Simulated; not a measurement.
Run report: CH3ClF3NW, geometry relaxation (part 1 of 2)

CH3ClF3NW, computed with RKS PBE-D4/def2-SVP.

The geometry: force-field start. Figures and captions count atoms from 1; the log counts them from 0 in places.

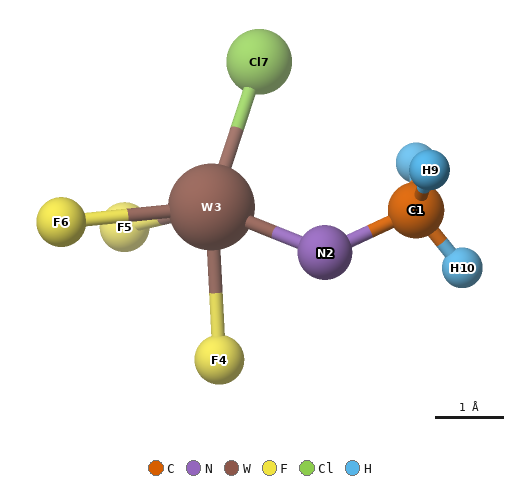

The structure as given in the input (ball-and-stick view, seen at a tilt; atoms are numbered from 1 in the order of the input). Sticks mark near contacts.

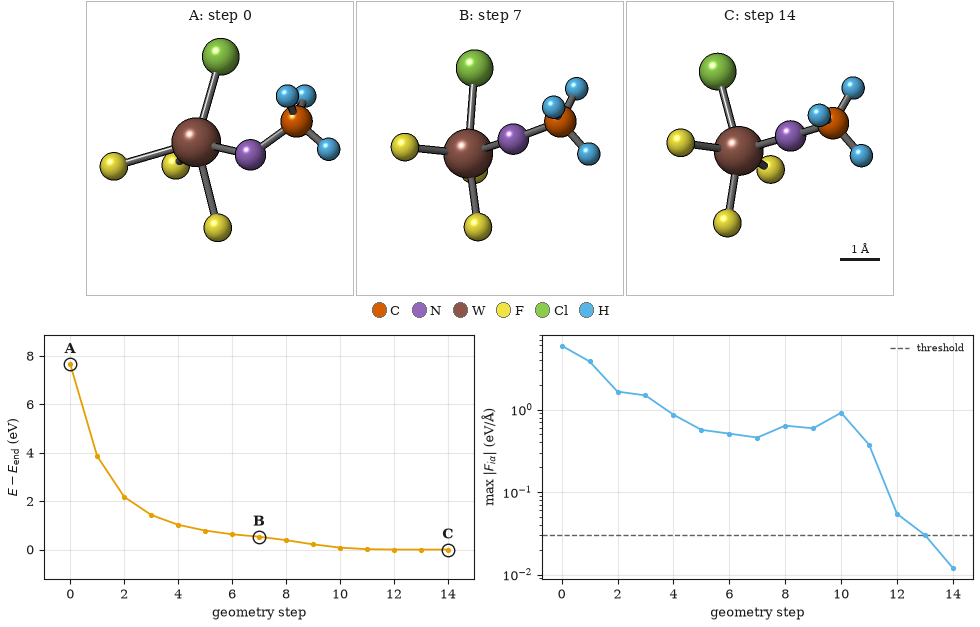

Frames of the relaxation (ball-and-stick view, seen at a tilt) above the curves, on which the letters mark them (the first geometry is step 0 here and step 1 in the log).

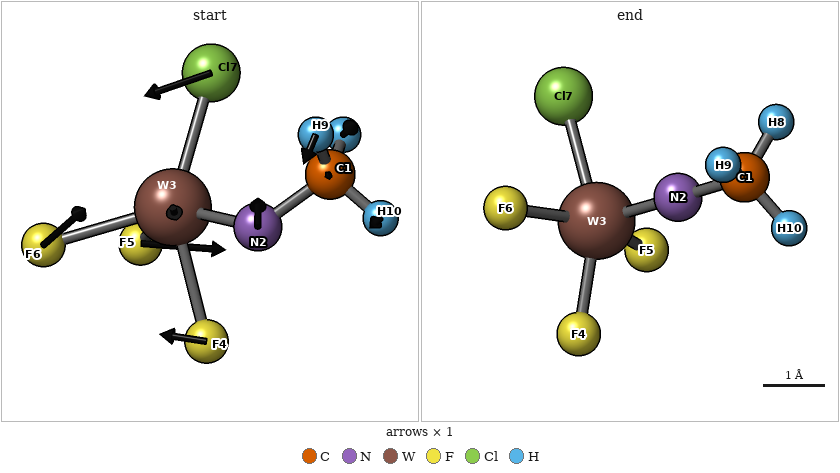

Before (left) and after (right) the relaxation, at one scale (ball-and-stick view, seen at a tilt). The black arrows give the displacements, at true length. Over 14 geometry steps the energy falls by 7.660 eV. Largest force component: 6 eV/Å at the start, 0.012 eV/Å at the end. The largest move after the best rigid fit is that of F6, 1.54 Å. By element the largest moves are F 1.54 Å, Cl 1.27 Å, N 0.79 Å, H 0.56 Å, W 0.41 Å, C 0.12 Å. Among the contacts that change: W3–F4 2.269 → 1.892 Å, W3–F6 2.253 → 1.888 Å, W3–F5 2.140 → 1.888 Å, N2–W3 1.941 → 1.725 Å. Among the angles that change: F5–W3–F6 60.7° → 153.2°, C1–N2–W3 126.8° → 179.5°, N2–W3–F6 139.6° → 103.3°. (Atoms are counted from 1 in the order of the input.)

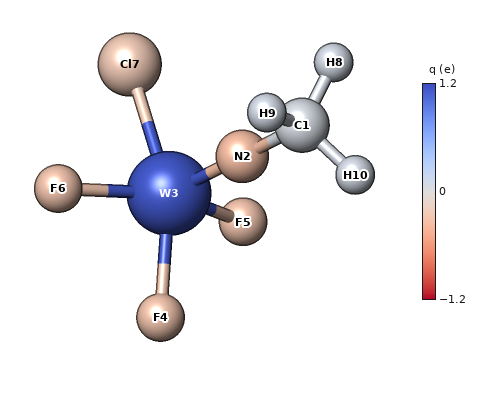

Mulliken charges, as the colour of each atom (ball-and-stick view, seen at a tilt; atoms are numbered from 1 in the order of the input; Mulliken charges depend strongly on the basis). By element: C +0.05, N −0.34, W +1.12, F −0.28 to −0.27, Cl −0.23 and H +0.08 e.

These pictures come from the run below.

Input file:
```yaml
crystal:
  periodic: [false, false, false]
  atoms:
    - {symbol: C, position_ang: [0.562000, -1.825200, -0.067900]}
    - {symbol: N, position_ang: [-0.463800, -0.825600, 0.343100]}
    - {symbol: W, position_ang: [-0.260800, 1.105000, 0.372700]}
    - {symbol: F, position_ang: [-2.318400, 0.531600, -0.394000]}
    - {symbol: F, position_ang: [-0.724200, 2.806000, -0.841000]}
    - {symbol: F, position_ang: [-1.202900, 2.915700, 1.326400]}
    - {symbol: Cl, position_ang: [2.094400, 1.337900, -0.196300]}
    - {symbol: H, position_ang: [1.335800, -1.320600, -0.738100]}
    - {symbol: H, position_ang: [1.066900, -2.192800, 0.837000]}
    - {symbol: H, position_ang: [-0.005900, -2.583100, -0.639000]}
basis:
  gaussian: {orbitals: def2-SVP}
hamiltonian: {xc: pbe, dispersion: d4}
relax: {f_tol: 0.03, max_steps: 200}
```

Command:
```bash
dft run in.yaml --threads 4 --pin off --events-out ev --progress --plain --max-ram 11315MiB
```

Log:
```
Functional definition: PBE
  name "PBE"
  cite "Perdew, Burke & Ernzerhof, Phys. Rev. Lett. 77, 3865 (1996) doi:10.1103/PhysRevLett.77.3865"
  parent pbe
  parameter kappa = 0.804
  parameter beta = 0.06672455060314922
  exchange = pbe_x(kappa = kappa, mu = beta*pi^2/3)
  correlation = pbe_c(beta = beta)
1450 factors; their error is unknown
mean field evaluation 1: about -25012.2095 eV, gradient 1.2e2 eV
mean field evaluation 2: about -24373.9715 eV, gradient 4.2e2 eV
mean field evaluation 4: about -25006.9675 eV, gradient 1.3e2 eV
mean field evaluation 8: about -25047.2443 eV, gradient 5.3e-1 eV
mean field evaluation 16: about -25036.3488 eV, gradient 5.9e1 eV
mean field evaluation 32: about -25042.2988 eV, gradient 1.4e1 eV
mean field -25047.16220221 eV, -920.4662333548 hartree, gradient 1.5e-5 eV, S^2 0.000000; 4 other end points of the search recorded, 0 dependent functions left out
the calculation of the forces begins
reference -25047.16226971 eV, -920.4662358354 hartree; 37, 37 occupied and 98, 98 virtual orbitals, 1450 factors
relax step   1: F+E_penalty+E_count = -25047.41841347 eV  Δ(F+E_penalty+E_count) = +0.000e0 eV  max|allowed force component| = 5.969e0 eV/Å  Δτ_max = 0.0000 Å  (185 SCF iters, accepted)
these checks for a lower state are left out or cut short: starts, cluster_reference, orbital_swaps, neighbouring_geometries, increment
1450 factors; their error is unknown
mean field -25050.95369080 eV, -920.6055679906 hartree, gradient 1.6e-5 eV, S^2 0.000000; 0 other end points of the search recorded, 0 dependent functions left out
[... from here on the field's lines of each further geometry are left out, up to the last ...]
relax step   2: F+E_penalty+E_count = -25051.21983089 eV  Δ(F+E_penalty+E_count) = -3.801e0 eV  max|allowed force component| = 3.837e0 eV/Å  Δτ_max = 0.1937 Å  (54 SCF iters, accepted)
relax step   3: F+E_penalty+E_count = -25052.89846592 eV  Δ(F+E_penalty+E_count) = -1.679e0 eV  max|allowed force component| = 1.654e0 eV/Å  Δτ_max = 0.1950 Å  (46 SCF iters, accepted)
relax step   4: F+E_penalty+E_count = -25053.64852882 eV  Δ(F+E_penalty+E_count) = -7.501e-1 eV  max|allowed force component| = 1.488e0 eV/Å  Δτ_max = 0.1973 Å  (41 SCF iters, accepted)
relax step   5: F+E_penalty+E_count = -25054.05406846 eV  Δ(F+E_penalty+E_count) = -4.055e-1 eV  max|allowed force component| = 8.696e-1 eV/Å  Δτ_max = 0.1950 Å  (42 SCF iters, accepted)
relax step   6: F+E_penalty+E_count = -25054.29370555 eV  Δ(F+E_penalty+E_count) = -2.396e-1 eV  max|allowed force component| = 5.687e-1 eV/Å  Δτ_max = 0.1950 Å  (41 SCF iters, accepted)
relax step   7: F+E_penalty+E_count = -25054.44763744 eV  Δ(F+E_penalty+E_count) = -1.539e-1 eV  max|allowed force component| = 5.116e-1 eV/Å  Δτ_max = 0.2000 Å  (40 SCF iters, accepted)
relax step   8: F+E_penalty+E_count = -25054.54790672 eV  Δ(F+E_penalty+E_count) = -1.003e-1 eV  max|allowed force component| = 4.584e-1 eV/Å  Δτ_max = 0.1968 Å  (40 SCF iters, accepted)
relax step   9: F+E_penalty+E_count = -25054.68992206 eV  Δ(F+E_penalty+E_count) = -1.420e-1 eV  max|allowed force component| = 6.390e-1 eV/Å  Δτ_max = 0.1951 Å  (39 SCF iters, accepted)
relax step  10: F+E_penalty+E_count = -25054.86239391 eV  Δ(F+E_penalty+E_count) = -1.725e-1 eV  max|allowed force component| = 5.937e-1 eV/Å  Δτ_max = 0.1950 Å  (40 SCF iters, accepted)
relax step  11: F+E_penalty+E_count = -25054.99935529 eV  Δ(F+E_penalty+E_count) = -1.370e-1 eV  max|allowed force component| = 9.162e-1 eV/Å  Δτ_max = 0.1926 Å  (39 SCF iters, accepted)
relax step  12: F+E_penalty+E_count = -25055.06331368 eV  Δ(F+E_penalty+E_count) = -6.396e-2 eV  max|allowed force component| = 3.753e-1 eV/Å  Δτ_max = 0.2000 Å  (37 SCF iters, accepted)
relax step  13: F+E_penalty+E_count = -25055.07702551 eV  Δ(F+E_penalty+E_count) = -1.371e-2 eV  max|allowed force component| = 5.456e-2 eV/Å  Δτ_max = 0.1039 Å  (39 SCF iters, accepted)
relax step  14: F+E_penalty+E_count = -25055.07848276 eV  Δ(F+E_penalty+E_count) = -1.457e-3 eV  max|allowed force component| = 3.017e-2 eV/Å  Δτ_max = 0.0244 Å  (33 SCF iters, accepted)
the calculation of the forces begins
reference -25054.81138831 eV, -920.7473357593 hartree; 37, 37 occupied and 98, 98 virtual orbitals, 1450 factors
relax step  15: F+E_penalty+E_count = -25055.07877519 eV  Δ(F+E_penalty+E_count) = -2.924e-4 eV  max|allowed force component| = 1.199e-2 eV/Å  Δτ_max = 0.0176 Å  (34 SCF iters, accepted)
1450 factors; their error is unknown
mean field evaluation 160: about -25054.8113 eV, gradient 1.6e-5 eV
mean field -25054.81131878 eV, -920.7473332040 hartree, gradient 1.6e-5 eV, S^2 0.000000; 1 other end points of the search recorded, 0 dependent functions left out
the calculation of the forces begins
reference -25054.81138831 eV, -920.7473357593 hartree; 37, 37 occupied and 98, 98 virtual orbitals, 1450 factors
Total energy: -25055.07884472 eV, -920.7571646011 hartree
Atom 0 at     0.517925    -1.718368    -0.064195 Å, force    -0.005616    -0.004670     0.002501 eV/Å
Atom 1 at     0.080574    -0.370907    -0.017899 Å, force    -0.001656     0.011987    -0.001156 eV/Å
Atom 2 at    -0.440046     1.272303     0.047053 Å, force     0.000890    -0.001485    -0.000976 eV/Å
Atom 3 at    -2.330476     1.215521    -0.003427 Å, force     0.002150    -0.002453     0.000178 eV/Å
Atom 4 at    -0.562415     1.765689    -1.771523 Å, force    -0.001407     0.000089     0.000812 eV/Å
Atom 5 at    -0.653446     1.586698     1.896399 Å, force    -0.000501    -0.000373     0.000495 eV/Å
Atom 6 at     1.554103     2.456283     0.153203 Å, force     0.002046     0.002471    -0.001009 eV/Å
Atom 7 at     1.544197    -1.773807    -0.487346 Å, force     0.002123     0.000123     0.000952 eV/Å
Atom 8 at     0.531074    -2.160218     0.955255 Å, force     0.001070    -0.003562     0.001464 eV/Å
Atom 9 at    -0.158391    -2.324294    -0.704619 Å, force     0.000901    -0.002125    -0.003260 eV/Å
Dipole moment:     0.249388    -0.720808    -0.027209 e Å
```

Trajectory as extended XYZ (Å, eV, eV/Å), 15 frames, from step=1 to step=15:
```
10
Properties=species:S:1:pos:R:3:forces:R:3 step=1 energy=-25047.41841
C     0.5620   -1.8252   -0.0679   -0.9455   1.5043  -0.4996
N    -0.4638   -0.8256    0.3431    3.3899   4.5898   0.6008
W    -0.2608    1.1050    0.3727   -5.9694   1.4256  -3.1892
F    -2.3184    0.5316   -0.3940    2.8054   1.7388   1.0874
F    -0.7242    2.8060   -0.8410    1.6987  -3.4878  -0.2567
F    -1.2029    2.9157    1.3264    1.4131  -3.8760   0.9536
Cl    2.0944    1.3379   -0.1963   -2.2243  -0.3606   0.7016
H     1.3358   -1.3206   -0.7381   -0.5608  -0.5659   0.4073
H     1.0669   -2.1928    0.8370    0.0294  -0.4905   0.1710
H    -0.0059   -2.5831   -0.6390    0.3635  -0.4777   0.0239
10
Properties=species:S:1:pos:R:3:forces:R:3 step=2 energy=-25051.21983
C     0.5523   -1.7917   -0.0661   -0.9132   1.2281   0.1122
N    -0.3551   -0.6961    0.3729    2.9574   2.6246   0.4912
W    -0.4139    1.1711    0.2741   -3.8366  -0.1121  -1.1670
F    -2.2370    0.6157   -0.3631    1.6867   1.8224   0.2725
F    -0.6628    2.6994   -0.9112    0.9042  -1.6945  -0.6937
F    -1.1512    2.7448    1.3901    1.1660  -3.2984   0.3735
Cl    1.9606    1.3202   -0.1593   -1.6841  -0.0563   0.2967
H     1.3339   -1.3396   -0.7371   -0.2377  -0.2804   0.1869
H     1.0616   -2.2013    0.8302   -0.1154  -0.2128  -0.0213
H    -0.0053   -2.5736   -0.6277    0.0727  -0.0205   0.1488
```

The run behind this (10 atoms in its input) took 40 s on 4 threads of Arm Neoverse V1. The host was shared with other jobs. The program was a development build.
